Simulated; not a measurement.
**Formation energy and levels of the self-interstitial O_i (4-fold void) in ThSiO4 (I4_1/amd)**

Aim: at which Fermi levels does O_i (4-fold void) in ThSiO4 (I4_1/amd) change its charge? The model is a cell of 48 host atoms with 1 O put in.

Calculated with an electronic-structure code; place-levels on PBEsol runs: charge-transition levels and formation energies with image-charge correction and potential alignment at the atomic sites.

### Step 1. The starting structure

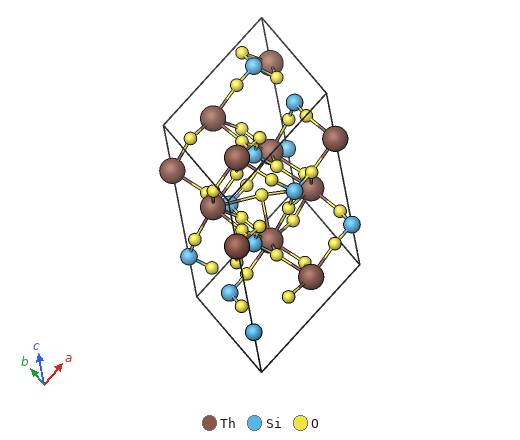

The cell as given, slightly off an axis (thorium brown, silicon blue, oxygen yellow). Bonds to atoms that aren't drawn are left out. Some periodic images of atoms are drawn too.

The cell holds 49 atoms: 8 Th, 8 Si and 33 O. Cell: a = 9.515 Å, b = 9.515 Å, c = 10.083 Å, α = 58.0°, β = 58.0°, γ = 64.0°. It derives from ThSiO4 (space group I4_1/amd). Nearest the centre at fractional (0.750, 0.750, 0.516): O49 at 0.00 Å, O24 at 2.01 Å, O43 at 2.01 Å, O32 at 2.01 Å, O35 at 2.01 Å, Si12 at 2.36 Å, Th4 at 2.68 Å, O18 at 2.90 Å.

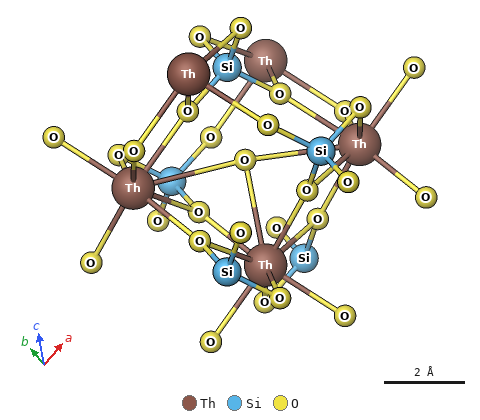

The atoms within 5 Å of the centre.

The host's dielectric constants go in as inputs: (3.70, 3.70, 3.93) for the electrons alone, (13.47, 13.47, 11.97) with the ions, computed on the host (DFPT, PBEsol).

The cell's shortest repeat is 9.5 Å.

### Step 2. What was run first

A transition level is the Fermi level at which two charge states cost the same, so each charge needs its own total energy, at its own relaxed structure.

Each atom starts 0.05 Å or so off its site in a random direction: a symmetric start keeps its symmetry, and would miss off-centre moves and Jahn–Teller distortions. Forces are taken at one point at (¼, ¼, ¼). The cell holds 2 electrons more than the neutral one, with a uniform background that keeps it neutral on the whole.

The sampling was tested on the host first: at the k-points planned (1x1x1 shifted 0.25 0.25 0.25) its energy lies -0.001 eV an atom from the dense-mesh value, under the bound of 0.02 eV set for this test; that bounds the host's error, not the defect's.

One of the inputs; charge, spin and start change from state to state.

qm2.relax/input.yaml reads:

```yaml
crystal:
  lattice:
    - [0.0, 7.12975487, 6.30160584]
    - [7.12975487, 0.0, 6.30160584]
    - [7.12975487, 7.12975487, 0.0]
  atoms:
    - { symbol: Th, position: [0.0, 0.0, 0.5] }
    - { symbol: Th, position: [0.25, 0.25, 0.75] }
    - { symbol: Th, position: [0.5, 0.5, 0.0] }
    - { symbol: Th, position: [0.75, 0.75, 0.25] }
    - { symbol: Th, position: [0.125, 0.625, 0.375] }
    - { symbol: Th, position: [0.375, 0.875, 0.625] }
    - { symbol: Th, position: [0.625, 0.125, 0.875] }
    - { symbol: Th, position: [0.875, 0.375, 0.125] }
    - { symbol: Si, position: [0.0, 0.0, 0.0] }
    - { symbol: Si, position: [0.25, 0.25, 0.25] }
    - { symbol: Si, position: [0.5, 0.5, 0.5] }
    - { symbol: Si, position: [0.75, 0.75, 0.75] }
    - { symbol: Si, position: [0.125, 0.625, 0.875] }
    - { symbol: Si, position: [0.375, 0.875, 0.125] }
    - { symbol: Si, position: [0.625, 0.125, 0.375] }
    - { symbol: Si, position: [0.875, 0.375, 0.625] }
    - { symbol: O, position: [0.24484005, 0.42207044, 0.25515995] }
    - { symbol: O, position: [0.49484005, 0.67207044, 0.50515995] }
    - { symbol: O, position: [0.74484005, 0.92207044, 0.75515995] }
    - { symbol: O, position: [0.99484005, 0.17207044, 0.00515995] }
    - { symbol: O, position: [0.11984005, 0.79707044, 0.70292956] }
    - { symbol: O, position: [0.36984005, 0.04707044, 0.95292956] }
    - { symbol: O, position: [0.61984005, 0.29707044, 0.20292956] }
    - { symbol: O, position: [0.86984005, 0.54707044, 0.45292956] }
    - { symbol: O, position: [0.04707044, 0.36984005, 0.63015995] }
    - { symbol: O, position: [0.29707044, 0.61984005, 0.88015995] }
    - { symbol: O, position: [0.54707044, 0.86984005, 0.13015995] }
    - { symbol: O, position: [0.79707044, 0.11984005, 0.38015995] }
    - { symbol: O, position: [0.17207044, 0.99484005, 0.82792956] }
    - { symbol: O, position: [0.42207044, 0.24484005, 0.07792956] }
    - { symbol: O, position: [0.67207044, 0.49484005, 0.32792956] }
    - { symbol: O, position: [0.92207044, 0.74484005, 0.57792956] }
    - { symbol: O, position: [0.07792956, 0.25515995, 0.24484005] }
    - { symbol: O, position: [0.32792956, 0.50515995, 0.49484005] }
    - { symbol: O, position: [0.57792956, 0.75515995, 0.74484005] }
    - { symbol: O, position: [0.82792956, 0.00515995, 0.99484005] }
    - { symbol: O, position: [0.20292956, 0.88015995, 0.29707044] }
    - { symbol: O, position: [0.45292956, 0.13015995, 0.54707044] }
    - { symbol: O, position: [0.70292956, 0.38015995, 0.79707044] }
    - { symbol: O, position: [0.95292956, 0.63015995, 0.04707044] }
    - { symbol: O, position: [0.13015995, 0.45292956, 0.86984005] }
    - { symbol: O, position: [0.38015995, 0.70292956, 0.11984005] }
    - { symbol: O, position: [0.63015995, 0.95292956, 0.36984005] }
    - { symbol: O, position: [0.88015995, 0.20292956, 0.61984005] }
    - { symbol: O, position: [0.00515995, 0.82792956, 0.17207044] }
    - { symbol: O, position: [0.25515995, 0.07792956, 0.42207044] }
    - { symbol: O, position: [0.50515995, 0.32792956, 0.67207044] }
    - { symbol: O, position: [0.75515995, 0.57792956, 0.92207044] }
  supercell: [1, 1, 1]
  defects: [{ interstitial: { symbol: O, position: [0.75, 0.75, 0.515796] } }]
total_charge: -2
basis:
  ecutwfc: 420
  xc_grid: 2
hamiltonian:
  xc: pbesol
kpoints:
  mp_grid: { grid: [1, 1, 1], shift: [0.25, 0.25, 0.25] }
scf:
  occupations: { method: fixed }
  max_iter: 100
output:
  forces: true
  charged_corrections: { epsilon: [3.7, 3.7, 3.93], static_epsilon: [13.47, 13.47, 11.97] }
relax:
  f_tol: 0.02
  max_steps: 80
  random_displacement: { amplitude: 0.05, seed: 1693 }
checkpoint:
  write: "../qm2.relax.run"
  compress: false
  write_wavefunctions: true
  write_every: 100000
```

Started as:

```bash
dft run input.yaml --threads 4 --pin off --max-ram 7536MiB --backend cpu --events-out ev --progress --plain --runs-dir out
```

The relaxed structure is kept and the sampling changed to a 2×2×2 shifted mesh.

The run of this state that the levels use, under PBEsol:

qm2.point/input.yaml reads:

```yaml
crystal:
  checkpoint: "../qm2.relax.run"
  host: checkpoint
total_charge: -2
basis:
  ecutwfc: 420
  xc_grid: 2
hamiltonian:
  xc: pbesol
kpoints:
  mp_grid: { grid: [2, 2, 2], shift: [0.5, 0.5, 0.5] }
scf:
  occupations: { method: fermi_dirac, width: 0.01 }
  max_iter: 100
output:
  forces: true
  eigenvalues: true
  charged_corrections:
    epsilon: [3.7, 3.7, 3.93]
    static_epsilon: [13.47, 13.47, 11.97]
    defect_position: [0.75, 0.75, 0.515796]
  eigenstates: { localisation: true }
  populations: true
  band_densities: [{ bands: [v1, v1] }, { bands: [c1, c1] }]
  write_density: true
  write_potential: true
  volumetric_format: npy
checkpoint:
  read: "../qm2.relax.run"
  write: "../qm2.point.run"
  compress: false
  write_wavefunctions: false
  write_every: 100000
```

Relaxations under PBEsol at one point at (¼, ¼, ¼); times on 4 threads of Arm Neoverse V2, shared host:

```tsv
charge	moment (μB)	occupations	outcome	steps	largest displacement against the far atoms (Å)	time
−2	0	fixed	converged	8	0.97	41 s
−2	2	fixed	converged	12	1.10	2 min
−1	1	fixed	converged	13	1.10	2 min
0	0	fixed	converged	12	1.05	66 s
0	2	fixed	converged	11	0.44	1.8 min
+1	1	fixed	converged	10	0.98	2.2 min
```

Single points under PBEsol at a 2×2×2 shifted mesh; times on 4 threads of Arm Neoverse V2, shared host:

```tsv
charge	moment (μB)	occupations	outcome	time
−2	0	fermi-dirac	converged	31 s
−2	2	fermi-dirac	converged	86 s
−1	1	fermi-dirac	converged	66 s
0	0	fermi-dirac	converged	31 s
0	2	fermi-dirac	converged	75 s
+1	1	fermi-dirac	converged	72 s
```

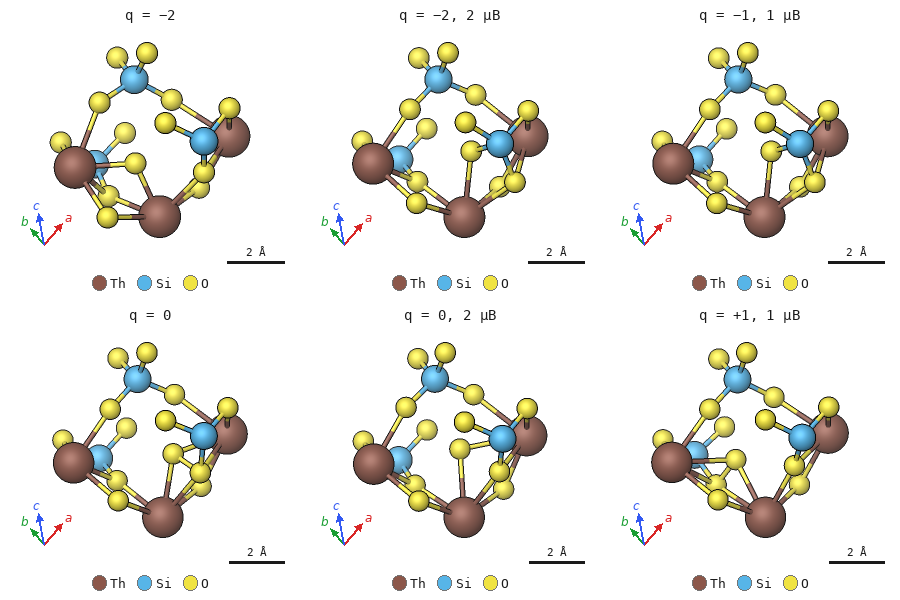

The structures near the centre after relaxation with PBEsol, by charge.

Distances (Å) from O49 to the nearest atoms after relaxation with PBEsol:

```tsv
charge	moment (μB)	1.	2.	3.	4.	5.	6.
−2	0	Th 2.14	Th 2.14	O 2.46	O 2.47	O 2.49	O 2.50
−2	2	Si 1.77	O 1.98	Th 2.48	O 2.52	Th 2.54	O 2.57
−1	1	Si 1.78	O 1.98	Th 2.48	O 2.53	Th 2.54	O 2.56
0	0	O 1.49	Si 2.33	Th 2.39	Th 2.41	O 2.49	O 2.70
0	2	O 2.11	O 2.14	O 2.30	Th 2.50	Th 2.54	O 2.63
+1	1	O 1.39	Si 2.42	O 2.45	Th 2.47	O 2.67	Th 2.70
```

### Step 3. Placing the levels, PBEsol

A charged cell interacts with its images and the background, and its potential has another zero than the host's. place-levels removes the first by a point-charge model, screened by the static dielectric constant since the ions have relaxed around the charge, and the second by comparing potentials at atoms far from the defect.

The host is a run of the defect-free crystal in the same cutoffs, grids and k-points, so that basis and sampling errors cancel in part in the differences. Its band edges come from a run of the primitive cell that searches the zone for them. Chemical potentials are energies per atom of O (O2 molecule), run with the same functional and cutoff.

levels.point.yaml reads:

```yaml
host:
  run: host.point.run
  levels_from: { run: edges.point.run }
states: [qm2.point.run, qm2_M2.point.run, qm1_M1.point.run, q0.point.run, q0_M2.point.run, qp1_M1.point.run]
geometry_from:
  qm2.point.run: qm2.relax.run
  qm2_M2.point.run: qm2_M2.relax.run
  qm1_M1.point.run: qm1_M1.relax.run
  q0.point.run: q0.relax.run
  q0_M2.point.run: q0_M2.relax.run
  qp1_M1.point.run: qp1_M1.relax.run
  host.point.run: host.relax.run
chemical_potentials:
  O:
    energy: -558.282649
    dataset: "<sha256 of the dataset>"
epsilon: [3.7, 3.7, 3.93]
static_epsilon: [13.47, 13.47, 11.97]
vertical:
  - { from: qm2.point.run, to: qm2.point_neutral.run }
  - { from: qm2_M2.point.run, to: qm2_M2.point_neutral.run }
  - { from: qm1_M1.point.run, to: qm1_M1.point_neutral.run }
  - { from: qp1_M1.point.run, to: qp1_M1.point_neutral.run }
```

Started as:

```bash
dft place-levels levels.point.yaml -- --threads 4 --pin off --max-ram 7536MiB
```

Numbers of over 12 decimals in the logs are rounded to 6 here.

Log:

```text
[... repeated set-up lines and file paths are left out, and long positions are rounded to six places ...]
(+1/0) 0.015 eV above the valence edge, 4.965 eV under the conduction edge
(0/-1) 2.130 eV above the valence edge, 2.850 eV under the conduction edge
(-1/-2) 2.412 eV above the valence edge, 2.568 eV under the conduction edge
formation energy of charge +1: +1.459 eV with the Fermi level at the valence edge
formation energy of charge 0: +1.474 eV with the Fermi level at the valence edge
formation energy of charge -1: +3.604 eV with the Fermi level at the valence edge
formation energy of charge -2: +6.016 eV with the Fermi level at the valence edge
vertical -2 to 0: no energy, since no alignment is typed
  the change from vertical[0].from (qm2.point.run) to vertical[0].to (qm2.point_neutral.run): by its potential at epsilon [3.7, 3.7, 3.93] it stands at 0.625 0.746 0.485, with an rms radius of about 3.4 Å (2.0 2.0 2.0 Å across the planes of the cell's [...]
vertical -2 to 0: no energy, since no alignment is typed
  the change from vertical[1].from (qm2_M2.point.run) to vertical[1].to (qm2_M2.point_neutral.run): by its spins about the atoms it stands at 0.872 0.546 0.460, with an rms radius of about 2.9 Å (1.6 1.7 1.7 Å across the planes of the cell's vectors); [...]
vertical -1 to 0: no energy, since no alignment is typed
  the change from vertical[2].from (qm1_M1.point.run) to vertical[2].to (qm1_M1.point_neutral.run): by its spins about the atoms it stands at 0.869 0.548 0.457, with an rms radius of about 1.7 Å (1.0 1.0 1.0 Å across the planes of the cell's vectors); [...]
vertical +1 to 0: no energy, since no alignment is typed
  the change from vertical[3].from (qp1_M1.point.run) to vertical[3].to (qp1_M1.point_neutral.run): by its potential at epsilon [3.7, 3.7, 3.93] it stands at 0.668 0.878 0.414, with an rms radius of about 2.0 Å (1.1 0.9 1.4 Å across the planes of the cell's [...]
  edges by pbesol of host.levels_from (edges.point.run), its mesh sampled to repeats of 35.67 Å (the valence edge +0.099 eV and the conduction edge -0.098 eV from those of the host's own run), gap 4.981 eV; the host is sampled to repeats of 19.03 Å
  the defect's cells are sampled to repeats of 19.03 Å, like sampling
  charge +1: -128014.4872 eV with its correction of +0.297 eV, at epsilon [13.47, 13.47, 11.97], aligned at sites: +0.1103 eV, mean over 14 atomic sites at or beyond 4.76 Å from the defect at [0.7500, 0.7500, 0.5158], with +0.000000 for the charge's moments [...]
  charge 0: +0.000 eV for its dipole among its images, +0.000 omitted
  charge -1: -127997.0713 eV with its correction of -0.015 eV, at epsilon [13.47, 13.47, 11.97], aligned at sites: +0.2010 eV, mean over 14 atomic sites at or beyond 4.76 Å from the defect at [0.7500, 0.7500, 0.5158], with +0.000000 for the charge's moments [...]
  charge -2: -127987.0241 eV with its correction of +0.288 eV, at epsilon [13.47, 13.47, 11.97], aligned at sites: +0.2287 eV, mean over 14 atomic sites at or beyond 4.76 Å from the defect at [0.7500, 0.7500, 0.5158], with +0.000000 for the charge's moments [...]
  charge 0: states[4] (q0_M2.point.run) stands 1.718 eV higher, with a moment of 2.00 μB against 0.00
  charge -2: states[1] (qm2_M2.point.run) stands 2.858 eV higher, with a moment of 2.00 μB against 0.00
  states[1] (qm2_M2.point.run): levels filled in part (TS 0.005 eV): its energy is of no whole electron's
  of states[5] (qp1_M1.point.run): it parts from the run at its places by a charge that spreads by about 1.4 Å along one vector (1.4 Å or more is wide), by its potential at epsilon [3.7, 3.7, 3.93], taken for that of held ions (one typed too small widens it), [...]
  of states[3] (q0.point.run): its displacements don't fall off away from the defect: farther atoms stand 0.034 Å off the host's places. [...]
  of states[2] (qm1_M1.point.run): its alignment with the host at atomic sites is doubtful: a part of the defect, O at [0.9382, 0.4871, 0.3799], stands 2.91 Å off the defect's place or the host's site by it, at or past 2.83 Å (0.6 of the 4.76 Å from which on [...]
  of states[0] (qm2.point.run): it parts from the run at its places by a charge that spreads by about 2 Å along one vector (1.4 Å or more is wide), by its potential at epsilon [3.7, 3.7, 3.93], taken for that of held ions (one typed too small widens it), [...]
  of states[4] (q0_M2.point.run): its alignment with the host at atomic sites is doubtful: the mean over the far sites moves by +0.0516 eV from their farther parts to their nearer, more than 0.05 eV. [...]
  of states[1] (qm2_M2.point.run): it parts from the run at its places by a charge that spreads by about 1.7 Å along one vector (1.4 Å or more is wide), by the spins about the atoms, where the cell does not tell a trapped carrier from a band state. [...]
  of vertical[0].from (qm2.point.run): it parts from the run at its places by a charge that spreads by about 2 Å along one vector (1.4 Å or more is wide), by its potential at epsilon [3.7, 3.7, 3.93], taken for that of held ions (one typed too small widens [...]
  vertical[0].to (qm2.point_neutral.run): levels filled in part (TS 0.020 eV): its energy is of no whole electron's
  vertical[1].from (qm2_M2.point.run): levels filled in part (TS 0.005 eV): its energy is of no whole electron's
  of vertical[1].from (qm2_M2.point.run): its displacements don't fall off away from the defect: farther atoms stand 0.054 Å off the host's places. [...]
  of vertical[1].to (qm2_M2.point_neutral.run): its displacements don't fall off away from the defect: farther atoms stand 0.054 Å off the host's places. [...]
  of vertical[2].from (qm1_M1.point.run): its displacements don't fall off away from the defect: farther atoms stand 0.046 Å off the host's places. [...]
  of vertical[2].to (qm1_M1.point_neutral.run): its displacements don't fall off away from the defect: farther atoms stand 0.046 Å off the host's places. [...]
  of vertical[3].from (qp1_M1.point.run): its displacements don't fall off away from the defect: farther atoms stand 0.027 Å off the host's places. [...]
  of vertical[3].to (qp1_M1.point_neutral.run): its displacements don't fall off away from the defect: farther atoms stand 0.027 Å off the host's places. [...]
```

Run time: 0.47 s. Hardware: 4 threads of Arm Neoverse V2, shared host.

Levels between the charges placed, in eV above the valence top:

```tsv
	gap (eV)	(+1/0)	(0/−1)	(−1/−2)
PBEsol	4.98	0.02	2.13	2.41
```

Corrections by state:

```tsv
charge	moment (μB)	image terms and alignment (eV)	band filling (eV)	ε used	over the lowest of its charge, as the program ranks them, band filling apart (eV)
+1	1.0	0.297	-	principal values (11.97, 13.47, 13.47)	0.000
0	0.0	0.000	-	-	0.000
−1	1.0	-0.015	-	principal values (11.97, 13.47, 13.47)	0.000
−2	0.0	0.288	-	principal values (11.97, 13.47, 13.47)	0.000
0	2.0	0.000	-	-	1.718
−2	2.0	-0.012	-	principal values (11.97, 13.47, 13.47)	2.858
```

The charged structures listed were also run neutral, and place-levels reads from each pair, by the potential or the spins, how wide the charge is by which they differ; that can be the carrier of either run.

```tsv
charge	rms radius (Å)	spread where it is widest against the cell (Å)	wide from (Å)	reading
+1	2.0	1.38	1.36	wide
−1	1.7	1.02	1.36	narrow
−2	3.4	2.01	1.36	wide
```

The neutral runs of these pairs need not share the spin of the lowest neutral state, and very wide values only mean spread over the cell.

From the program's caveats on the states, each cut to its opening words:

- charge +1 (1 μB): it parts from the run at its places by a charge that spreads by about 1.4 Å along one vector (1.4 Å or more is wide), by its potential at epsilon [3.7, 3.7, [...]
- charge +1 (1 μB): its displacements don't fall off away from the defect: farther atoms stand 0.027 Å off the host's places
- charge 0: its displacements don't fall off away from the defect: farther atoms stand 0.034 Å off the host's places
- charge −1 (1 μB): its alignment with the host at atomic sites is doubtful: a part of the defect, O at [0.9382, 0.4871, 0.3799], stands 2.91 Å off the defect's place or the [...]
- charge −1 (1 μB): its displacements don't fall off away from the defect: farther atoms stand 0.046 Å off the host's places
- charge −2: it parts from the run at its places by a charge that spreads by about 2 Å along one vector (1.4 Å or more is wide), by its potential at epsilon [3.7, 3.7, [...]
- charge −2: its alignment with the host at atomic sites is doubtful: the mean over the far sites moves by +0.1050 eV from their farther parts to their nearer, more than [...]
- charge 0 (2 μB): its alignment with the host at atomic sites is doubtful: the mean over the far sites moves by +0.0516 eV from their farther parts to their nearer, more than [...]
- charge −2 (2 μB): it parts from the run at its places by a charge that spreads by about 1.7 Å along one vector (1.4 Å or more is wide), by the spins about the atoms, where the [...]
- charge −2 (2 μB): its alignment with the host at atomic sites is doubtful: a part of the defect, O at [0.9370, 0.4849, 0.3824], stands 2.91 Å off the defect's place or the [...]
- charge −2 (2 μB): its displacements don't fall off away from the defect: farther atoms stand 0.054 Å off the host's places
- charge −2 (2 μB): its moments are held at its close (magnetization.spin_locking), by a field of 1.400 eV a Bohr magneton, and its energy and levels are of the state that this [...]

Chemical potentials of the elements' reference phases, run alike. Formation energy by charge state (elemental references; gap 4.98 eV):

```tsv
charge	at valence top (eV)	at conduction bottom (eV)	correction included (eV)
+1	1.46	6.44	0.30
0	1.47	1.47	0.00
−1	3.60	-1.38	-0.01
−2	6.02	-3.94	0.29
```

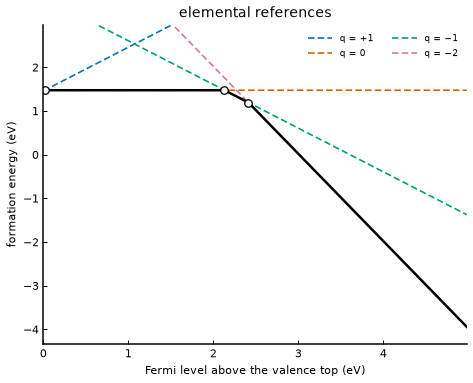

Formation energy against Fermi level; the thick line follows the lowest charge state and circles mark the transition levels.

(Part 1 of 2 ends here.)

[Logs are printed without paths, hosts, clocks, repeated set-up lines and the standing remarks that a program may print on its own settings, such as how far it seeks lower states.]

[Hosts, paths, dates, database ids (printed as entryN), source tags and the programs' standing remarks are cut or masked in the printed files.]

[Where a table of states has a column of steps, it counts the stored structures, which are thinned; the runs took as many ionic steps or more.]

[A defect's name tells the site on which it was built; relaxed atoms can leave that site.]

[For some hosts the program warned that the k-mesh of the response run may be too coarse for force constants and the static dielectric constant; such warnings are not shown here.]
